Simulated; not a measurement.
## Molecular dynamics, with input and output: CH6O2Si2 (part 1 of 2)

System: CH6O2Si2, SMILES O[SiH]1OC[SiH2]1.
Method: RKS revPBE-d4/6-31G*.

The geometry comes from this level: PBE0-D4/def2-TZVP.

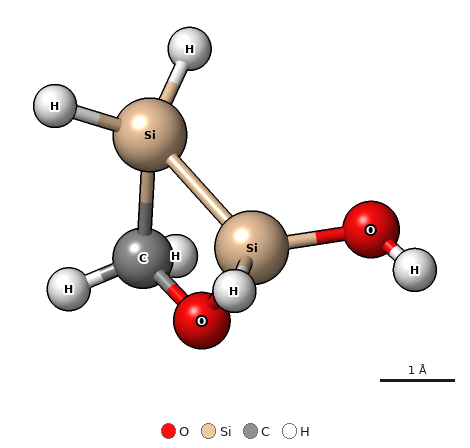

**Figure 1.** The input geometry (ball-and-stick view, seen at a tilt). Bond lengths as drawn: C–H 1.09 Å, C–O 1.45 Å, C–Si 1.93 Å, H–O 0.96 Å, H–Si 1.49 Å, O–Si 1.64 to 1.67 Å and Si–Si 2.32 Å.

**Input**
```yaml
crystal:
  periodic: [false, false, false]
  atoms:
    - {symbol: O, position_ang: [-2.173478, 0.750413, 0.548875]}
    - {symbol: Si, position_ang: [-0.542307, 0.910794, 0.466225]}
    - {symbol: O, position_ang: [0.092090, 0.801196, -1.070215]}
    - {symbol: C, position_ang: [0.785400, -0.466095, -1.157352]}
    - {symbol: Si, position_ang: [0.686659, -1.045324, 0.675913]}
    - {symbol: H, position_ang: [-2.702262, 1.549146, 0.576987]}
    - {symbol: H, position_ang: [-0.187343, 2.227814, 1.063134]}
    - {symbol: H, position_ang: [0.269506, -1.122265, -1.864277]}
    - {symbol: H, position_ang: [1.800025, -0.295381, -1.525931]}
    - {symbol: H, position_ang: [1.991928, -1.002134, 1.389490]}
    - {symbol: H, position_ang: [0.044980, -2.365162, 0.917553]}
basis:
  gaussian: {orbitals: "6-31G*"}
hamiltonian: {xc: {name: revPBE}, dispersion: d4}
md: {timestep: 2 fs, n_steps: 30, ensemble: nvt_nose_hoover, temperature: 700, initial_velocities: maxwell_boltzmann, seed: 801}
```

Run on 4 threads of Intel Xeon, 15 GiB of memory available, shared host.

Launch command:
```bash
dft run in.yaml --threads 4 --pin off --events-out ev --progress --plain --max-ram 10444MiB
```

**What the program printed**
```
Functional definition: revPBE
  name "revPBE"
  cite "Zhang & Yang, Phys. Rev. Lett. 80, 890 (1998) doi:10.1103/PhysRevLett.80.890"
  cite "Perdew, Burke & Ernzerhof, Phys. Rev. Lett. 77, 3865 (1996) doi:10.1103/PhysRevLett.77.3865"
  parameter kappa = 1.245
  parameter beta = 0.06672455060314922
  exchange = pbe_x(kappa = kappa, mu = beta*pi^2/3)
  correlation = pbe_c(beta = beta)
1113 factors; their error is unknown
mean field evaluation 1: about -20969.2236 eV, gradient 7.1e1 eV
mean field evaluation 2: about -20916.9527 eV, gradient 1.7e2 eV
mean field evaluation 4: about -20978.4447 eV, gradient 1.7e1 eV
mean field evaluation 8: about -20978.9866 eV, gradient 3.4e-1 eV
mean field evaluation 16: about -20978.8879 eV, gradient 2.7e-4 eV
mean field -20978.88792105 eV, -770.9599110976 hartree, gradient 4.9e-5 eV, S^2 0.000000; 0 other end points of the search recorded, 0 dependent functions left out
the calculation of the forces begins
reference -20978.88796834 eV, -770.9599128354 hartree; 28, 28 occupied and 67, 67 virtual orbitals, 1113 factors
md step     0: t =     0.00 fs  T =   700.0 K  F+E_penalty+E_count = -20979.64062549 eV  E_kin = 0.814338 eV  conserved = -20978.82628749 eV  (27 SCF iters)
these checks for a lower state are left out or cut short: starts, cluster_reference, orbital_swaps, neighbouring_geometries, increment
1113 factors; their error is unknown
mean field -20978.59593603 eV, -770.9491808459 hartree, gradient 2.3e-5 eV, S^2 0.000000; 0 other end points of the search recorded, 0 dependent functions left out
the calculation of the forces begins
reference -20978.59598334 eV, -770.9491825847 hartree; 28, 28 occupied and 67, 67 virtual orbitals, 1113 factors
md step     1: t =     2.00 fs  T =   521.4 K  F+E_penalty+E_count = -20979.35189155 eV  E_kin = 0.606586 eV  conserved = -20978.74532055 eV  (28 SCF iters, 7 dispersion substeps)
[... from here on the SCF iterations and repeated set-up lines of each step are left out, up to the last step ...]
md step     2: t =     4.00 fs  T =   441.4 K  F+E_penalty+E_count = -20979.31074155 eV  E_kin = 0.513479 eV  conserved = -20978.79739581 eV  (29 SCF iters, 7 dispersion substeps)
md step     3: t =     6.00 fs  T =   313.4 K  F+E_penalty+E_count = -20979.13379987 eV  E_kin = 0.364617 eV  conserved = -20978.76953656 eV  (29 SCF iters, 7 dispersion substeps)
md step     4: t =     8.00 fs  T =   272.7 K  F+E_penalty+E_count = -20979.08409124 eV  E_kin = 0.317222 eV  conserved = -20978.76754369 eV  (30 SCF iters, 7 dispersion substeps)
md step     5: t =    10.00 fs  T =   359.8 K  F+E_penalty+E_count = -20979.21222511 eV  E_kin = 0.418619 eV  conserved = -20978.79480906 eV  (29 SCF iters, 7 dispersion substeps)
md step     6: t =    12.00 fs  T =   356.2 K  F+E_penalty+E_count = -20979.17231855 eV  E_kin = 0.414407 eV  conserved = -20978.75987421 eV  (28 SCF iters, 7 dispersion substeps)
md step     7: t =    14.00 fs  T =   479.7 K  F+E_penalty+E_count = -20979.36388836 eV  E_kin = 0.558075 eV  conserved = -20978.80885473 eV  (30 SCF iters, 7 dispersion substeps)
md step     8: t =    16.00 fs  T =   493.4 K  F+E_penalty+E_count = -20979.36914891 eV  E_kin = 0.574005 eV  conserved = -20978.79958804 eV  (30 SCF iters, 7 dispersion substeps)
md step     9: t =    18.00 fs  T =   363.5 K  F+E_penalty+E_count = -20979.17928610 eV  E_kin = 0.422817 eV  conserved = -20978.76227478 eV  (29 SCF iters, 7 dispersion substeps)
md step    10: t =    20.00 fs  T =   427.9 K  F+E_penalty+E_count = -20979.28177070 eV  E_kin = 0.497756 eV  conserved = -20978.79125617 eV  (30 SCF iters, 7 dispersion substeps)
md step    11: t =    22.00 fs  T =   414.0 K  F+E_penalty+E_count = -20979.27543663 eV  E_kin = 0.481672 eV  conserved = -20978.80269224 eV  (30 SCF iters, 7 dispersion substeps)
md step    12: t =    24.00 fs  T =   393.0 K  F+E_penalty+E_count = -20979.22296995 eV  E_kin = 0.457190 eV  conserved = -20978.77648536 eV  (31 SCF iters, 7 dispersion substeps)
md step    13: t =    26.00 fs  T =   426.5 K  F+E_penalty+E_count = -20979.27385720 eV  E_kin = 0.496172 eV  conserved = -20978.79036997 eV  (31 SCF iters, 7 dispersion substeps)
md step    14: t =    28.00 fs  T =   310.2 K  F+E_penalty+E_count = -20979.10788610 eV  E_kin = 0.360833 eV  conserved = -20978.76166061 eV  (31 SCF iters, 7 dispersion substeps)
md step    15: t =    30.00 fs  T =   335.7 K  F+E_penalty+E_count = -20979.14915776 eV  E_kin = 0.390556 eV  conserved = -20978.77507195 eV  (31 SCF iters, 7 dispersion substeps)
md step    16: t =    32.00 fs  T =   341.2 K  F+E_penalty+E_count = -20979.18699443 eV  E_kin = 0.396949 eV  conserved = -20978.80864185 eV  (31 SCF iters, 7 dispersion substeps)
md step    17: t =    34.00 fs  T =   237.7 K  F+E_penalty+E_count = -20978.96549750 eV  E_kin = 0.276478 eV  conserved = -20978.70958052 eV  (30 SCF iters, 7 dispersion substeps)
md step    18: t =    36.00 fs  T =   445.0 K  F+E_penalty+E_count = -20979.30131584 eV  E_kin = 0.517646 eV  conserved = -20978.80677565 eV  (30 SCF iters, 7 dispersion substeps)
md step    19: t =    38.00 fs  T =   451.7 K  F+E_penalty+E_count = -20979.25870497 eV  E_kin = 0.525457 eV  conserved = -20978.75986652 eV  (30 SCF iters, 7 dispersion substeps)
md step    20: t =    40.00 fs  T =   493.2 K  F+E_penalty+E_count = -20979.30545254 eV  E_kin = 0.573786 eV  conserved = -20978.76216426 eV  (30 SCF iters, 7 dispersion substeps)
md step    21: t =    42.00 fs  T =   627.4 K  F+E_penalty+E_count = -20979.47635444 eV  E_kin = 0.729893 eV  conserved = -20978.78173591 eV  (30 SCF iters, 7 dispersion substeps)
md step    22: t =    44.00 fs  T =   601.7 K  F+E_penalty+E_count = -20979.43697886 eV  E_kin = 0.699934 eV  conserved = -20978.77766427 eV  (30 SCF iters, 7 dispersion substeps)
md step    23: t =    46.00 fs  T =   505.1 K  F+E_penalty+E_count = -20979.33364823 eV  E_kin = 0.587593 eV  conserved = -20978.79159393 eV  (30 SCF iters, 7 dispersion substeps)
md step    24: t =    48.00 fs  T =   362.5 K  F+E_penalty+E_count = -20979.14115446 eV  E_kin = 0.421747 eV  conserved = -20978.76893989 eV  (30 SCF iters, 7 dispersion substeps)
md step    25: t =    50.00 fs  T =   246.1 K  F+E_penalty+E_count = -20978.98676914 eV  E_kin = 0.286276 eV  conserved = -20978.75297731 eV  (29 SCF iters, 7 dispersion substeps)
md step    26: t =    52.00 fs  T =   341.4 K  F+E_penalty+E_count = -20979.12053914 eV  E_kin = 0.397106 eV  conserved = -20978.77896558 eV  (30 SCF iters, 7 dispersion substeps)
md step    27: t =    54.00 fs  T =   375.6 K  F+E_penalty+E_count = -20979.17242020 eV  E_kin = 0.436969 eV  conserved = -20978.79489721 eV  (30 SCF iters, 7 dispersion substeps)
md step    28: t =    56.00 fs  T =   351.9 K  F+E_penalty+E_count = -20979.08986421 eV  E_kin = 0.409407 eV  conserved = -20978.74405792 eV  (30 SCF iters, 7 dispersion substeps)
md step    29: t =    58.00 fs  T =   468.1 K  F+E_penalty+E_count = -20979.25772640 eV  E_kin = 0.544529 eV  conserved = -20978.78169456 eV  (30 SCF iters, 7 dispersion substeps)
these checks for a lower state are left out or cut short: starts, cluster_reference, orbital_swaps, neighbouring_geometries, increment
1113 factors; their error is unknown
mean field -20978.45339966 eV, -770.9439427311 hartree, gradient 1.1e-5 eV, S^2 0.000000; 0 other end points of the search recorded, 0 dependent functions left out
the calculation of the forces begins
reference -20978.45344646 eV, -770.9439444508 hartree; 28, 28 occupied and 67, 67 virtual orbitals, 1113 factors
1113 factors; their error is unknown
mean field evaluation 256: about -20978.4935 eV, gradient 5.2e0 eV
mean field -20978.45339966 eV, -770.9439427311 hartree, gradient 1.1e-5 eV, S^2 0.000000; 1 other end points of the search recorded, 0 dependent functions left out
the calculation of the forces begins
reference -20978.45344646 eV, -770.9439444508 hartree; 28, 28 occupied and 67, 67 virtual orbitals, 1113 factors
md step    30: t =    60.00 fs  T =   444.0 K  F+E_penalty+E_count = -20979.21115732 eV  E_kin = 0.516575 eV  conserved = -20978.76870383 eV  (28 SCF iters, 7 dispersion substeps)
```

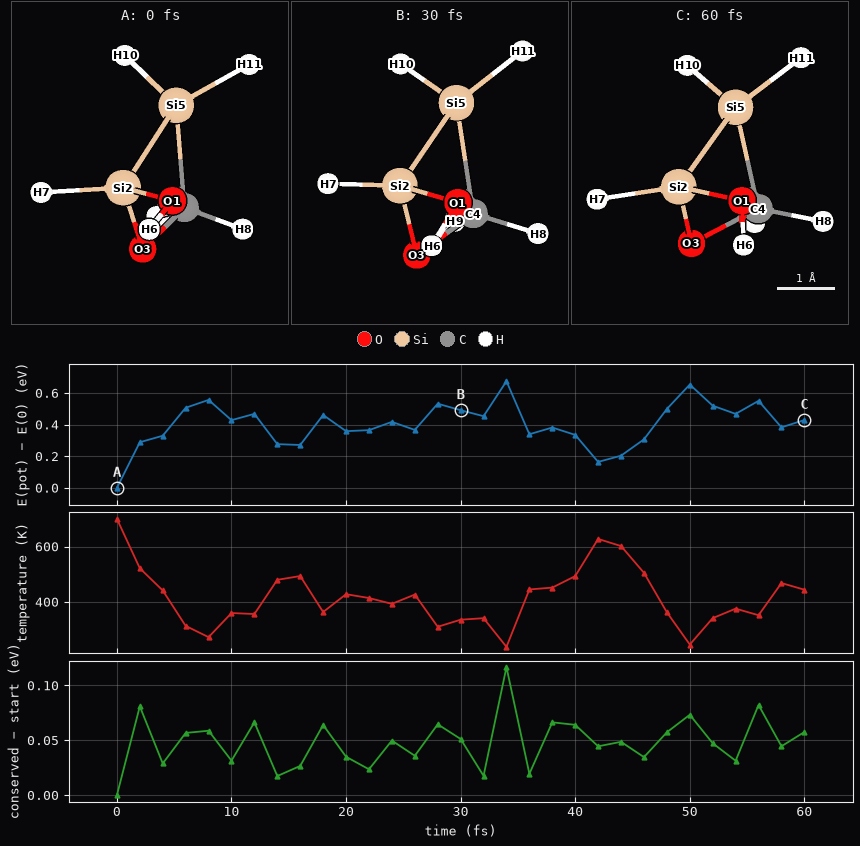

**Figure 2.** Frames of the molecular dynamics (ball-and-stick, seen at an oblique angle) above the curves, on which the letters mark them. The trajectory kept here has 31 frames over 60 fs. The temperature starts at 700 K, ranges from 238 to 700 K and averages 414 K over the second half. The potential energy ends 0.429 eV above its first value. The conserved quantity stays within 0.12 eV. After an unweighted best fit of the last frame on the first, the root-mean-square displacement is 0.34 Å, and H6 has moved furthest (0.65 Å).

```
Total energy: -20979.21120412 eV, -770.9717915312 hartree
Atom 0 at    -2.190286     0.583213     0.452722 Å, force     1.444284    -0.334122     0.547154 eV/Å
Atom 1 at    -0.510448     0.973790     0.516162 Å, force    -1.052550    -0.366748     0.044453 eV/Å
Atom 2 at     0.319644     0.897626    -0.962135 Å, force    -0.564355    -0.403603    -1.262861 eV/Å
Atom 3 at     0.497214    -0.557651    -1.167261 Å, force    -0.957662    -1.160304    -0.774284 eV/Å
Atom 4 at     0.698856    -1.003054     0.647306 Å, force    -0.402251    -0.347104     1.151737 eV/Å
Atom 5 at    -2.871555     1.125166     0.037871 Å, force    -0.071543     0.612843    -0.286132 eV/Å
Atom 6 at    -0.193080     2.345300     1.003671 Å, force    -0.233956     0.207612     0.236155 eV/Å
Atom 7 at    -0.389215    -1.254982    -1.616542 Å, force     1.369019     2.038530     0.555193 eV/Å
Atom 8 at     1.378403    -0.695797    -1.793088 Å, force     0.215889    -0.050655    -0.390645 eV/Å
Atom 9 at     2.091364    -0.978565     1.158184 Å, force     0.327337     0.149660     0.070424 eV/Å
Atom 10 at     0.062390    -2.267822     1.101346 Å, force    -0.074211    -0.346109     0.108805 eV/Å
Dipole moment:    -0.124121     0.000693    -0.044091 e Å
```

**Trajectory as extended XYZ (Å, eV, eV/Å), 19 of the 31 frames kept, from step=0 to step=30**
```
11
Properties=species:S:1:pos:R:3:forces:R:3 step=0 time_fs=0.0 energy=-20979.64062 temperature=700.0
O    -2.1735    0.7504    0.5489   -0.6953  -0.9014   0.0906
Si   -0.5423    0.9108    0.4662    0.5427   0.0478   0.6723
O     0.0921    0.8012   -1.0702    0.1051   0.6289  -1.0071
C     0.7854   -0.4661   -1.1574    0.1099  -0.2374  -0.0119
Si    0.6867   -1.0453    0.6759   -0.0777  -0.0710   0.3075
H    -2.7023    1.5491    0.5770   -0.4303   0.7211   0.0137
H    -0.1873    2.2278    1.0631    0.1105   0.2739   0.1417
H     0.2695   -1.1223   -1.8643   -0.1613  -0.2463  -0.2616
H     1.8000   -0.2954   -1.5259    0.3635   0.0432  -0.1488
H     1.9919   -1.0021    1.3895    0.2443   0.0014   0.1422
H     0.0450   -2.3652    0.9176   -0.1114  -0.2604   0.0612
11
Properties=species:S:1:pos:R:3:forces:R:3 step=2 time_fs=4.0 energy=-20979.31074 temperature=441.4
O    -2.1628    0.7374    0.5267   -1.8369   0.5482   0.3120
Si   -0.5408    0.9070    0.4628    1.2722   0.5734   1.3316
O     0.0978    0.8227   -1.0567   -0.3470   0.3646  -1.7666
C     0.7428   -0.4471   -1.1627    1.5843  -0.6112   0.4089
Si    0.6834   -1.0547    0.6831    1.7227   1.2428   0.6890
H    -2.7759    1.5175    0.5442    0.6182  -0.5399  -0.0553
H     0.0484    2.2003    1.0289   -0.6235  -0.1485   0.0724
H     0.2736   -1.2382   -1.7613   -0.4071   0.4044  -0.7744
H     1.7814   -0.2279   -1.5157   -0.3958  -0.5467  -0.0415
H     2.1313   -0.9486    1.3415   -1.1760  -0.1352  -0.3509
H     0.0542   -2.3073    1.0147   -0.4111  -1.1518   0.1747
11
Properties=species:S:1:pos:R:3:forces:R:3 step=3 time_fs=6.0 energy=-20979.13380 temperature=313.4
O    -2.1628    0.7312    0.5166   -1.7560   0.6720   0.3564
Si   -0.5377    0.9060    0.4637    1.3357   0.6893   1.4752
O     0.0996    0.8350   -1.0560   -0.3933   0.2176  -1.8544
C     0.7309   -0.4368   -1.1606    0.2159  -2.3992  -0.5590
Si    0.6851   -1.0569    0.6880    1.1500   0.4604   0.7620
H    -2.7983    1.4964    0.5256    0.7247  -0.5793  -0.0566
H     0.1375    2.1827    1.0170   -0.8910  -0.2427   0.0742
H     0.2251   -1.3200   -1.7882    0.5773   2.1356   0.4156
H     1.7520   -0.2211   -1.5119    0.0660  -0.5572  -0.2767
H     2.1421   -0.9283    1.2992   -1.1103  -0.1646  -0.2255
H     0.0336   -2.3455    1.0741    0.0812  -0.2321  -0.1112
11
Properties=species:S:1:pos:R:3:forces:R:3 step=5 time_fs=10.0 energy=-20979.21222 temperature=359.8
O    -2.1719    0.7208    0.4991    0.2338  -0.7131   0.4334
Si   -0.5261    0.9068    0.4712    0.7712   0.2018   0.8688
O     0.1004    0.8607   -1.0675   -0.2528  -0.1564  -1.2927
C     0.7070   -0.4399   -1.1621    0.2825  -1.4026  -0.1840
Si    0.6917   -1.0604    0.7008   -1.1300  -0.6217   0.2014
H    -2.8014    1.4371    0.4821   -0.5306   0.9405  -0.0657
H     0.2098    2.1244    1.0052   -0.8846   0.2032   0.3322
H     0.1981   -1.2330   -1.7876   -0.0223   1.0355  -0.1137
H     1.7191   -0.2672   -1.5413    0.3172  -0.3451  -0.1878
H     2.0591   -0.9056    1.2005    0.5845  -0.0341   0.5316
H     0.0173   -2.4179    1.1694    0.6310   0.8919  -0.5234
```

The run behind this (11 atoms in its input) took 17 s on 4 threads of Intel Xeon 6975P-C. The machine was shared with other jobs. The program was a development build.
